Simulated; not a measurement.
System: EuMg2Sb2, space group P-3m1.

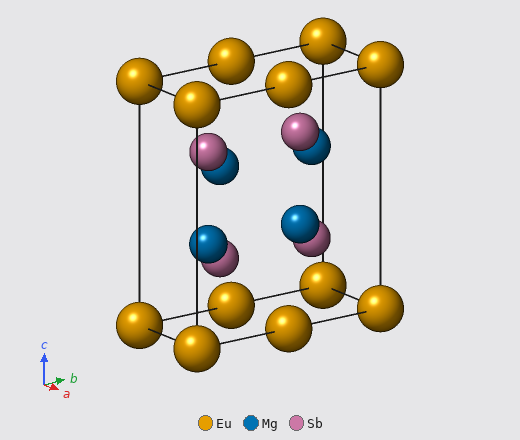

The structure (europium orange, magnesium blue, antimony pink). Some periodic images of atoms are drawn too.

```xyz
10
Lattice="4.6950 0.0000 0.0000 -4.6950 8.1320 0.0000 0.0000 0.0000 7.7240" Properties=species:S:1:pos:R:3 pbc="T T T"
Eu    0.0000    0.0000    0.0000
Eu   -2.3475    4.0660    0.0000
Mg    0.0000    2.7107    4.8723
Mg   -2.3475    6.7766    4.8723
Mg    2.3475    1.3553    2.8517
Mg    0.0000    5.4213    2.8517
Sb    2.3475    1.3553    5.7706
Sb    0.0000    5.4213    5.7706
Sb    0.0000    2.7107    1.9534
Sb   -2.3475    6.7766    1.9534
```

Method: LDA with U = 6 eV on Eu f; plane-wave spin-polarised DFT, collinear, default PAW files, self-consistent single point. Run with cutoff 420 eV, 8×4×6 k-mesh, Fermi-Dirac occupations, smearing width 0.15 eV, search for lower states off, initial order antiferro q=(0,1/2,0) +-, supercell matrix ([1, 0, 0], [0, 2, 0], [0, 0, 1]), start orbitals atoms, starting moments 7 -7 0 0 0 0 0 0 0 0 μB. Functional: LDA with U = 6 eV on Eu f. The cell is a database entry; whether it is the phase that this substance takes at low temperature was not checked, so the results belong to this structure alone. The program's own search for lower states was off in the run that this rests on. The 4f shell is half filled, so it carries no orbital moment to first order.

What does the calculation give for the site moment?

By Hund's rule a half-filled 4f shell holds seven parallel spins, so Eu carries about 7 μB. Opposed moments of equal size cancel, so the cell has no net moment. Symmetry leaves 3 kinds of site among the 10 atoms, and equivalent atoms carry values of equal size. Of the site moment by atom, the largest in size is 6.94 μB, on Eu1.

Site moment by atom:

| atom | site moment (μB) |
| --- | --- |
| Eu1 | 6.94 |
| Eu2 | -6.94 |
| Mg3 | 0.00 |
| Mg4 | 0.00 |
| Mg5 | 0.00 |
| Mg6 | 0.00 |
| Sb7 | 0.00 |
| Sb8 | 0.00 |
| Sb9 | 0.00 |
| Sb10 | 0.00 |

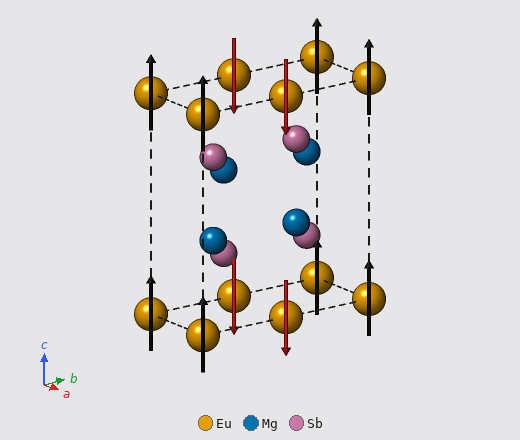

Site moment as arrows, the longest 6.94 μB. Up and down stand for the sign. Arrows give size and sign along the axis of quantisation, drawn up and down the page. The two directions have two colours.

The run (SCF, LDA+U, spin-polarised, EuMg2Sb2, 10 atoms, k-mesh 8×4×6, cutoff 420 eV) took 2.6 min on 4 threads of Arm Neoverse V1, shared host.

[Logs and program files are shortened in this print: banners, set-up blocks, solver, clock and traceback lines can be left out without a mark of their own.]

[Logs are printed without paths, hosts, clocks, repeated set-up lines and the standing remarks that a program may print on its own settings, such as how far it seeks lower states.]

[Hosts, paths, dates, database ids (printed as entryN), source tags and the programs' standing remarks are cut or masked in the printed files.]

[Where a cell is said to come from a database of computed structures, the database is the Materials Project.]
